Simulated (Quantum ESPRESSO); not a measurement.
# Band structure of AlP

AlP (space group P6₃mc, No. 186), with a = 3.822 Å and c = 6.367 Å. The bands below were computed with PBEsol in Quantum ESPRESSO (a plane-wave cutoff of 544 eV and 6 × 6 × 4 k-points). Dots are the computed points. Zero is the top of the valence band.

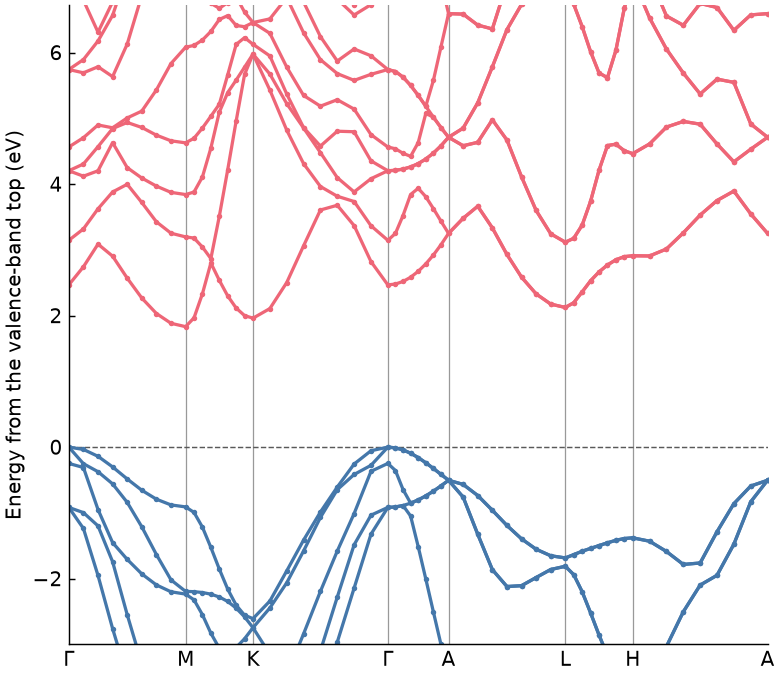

On the lines shown, the highest filled state is at Γ, the lowest empty one at M. That makes an indirect gap of 1.83 eV. Vertical transitions start at 2.47 eV, at Γ. Gaps from PBEsol tend to fall short of measured ones, often by a third or more. This is not the usual form of AlP, which has the space group F4̄3m.

The run (Quantum ESPRESSO's pw.x, bands at fixed density, PBEsol, AlP, 4 atoms, cutoff 40 Ry) took 23 s on 4 MPI ranks of Arm Neoverse V1, shared host. The earlier runs whose files it reads are not counted.

[This study's Quantum ESPRESSO runs used version 7.5.]
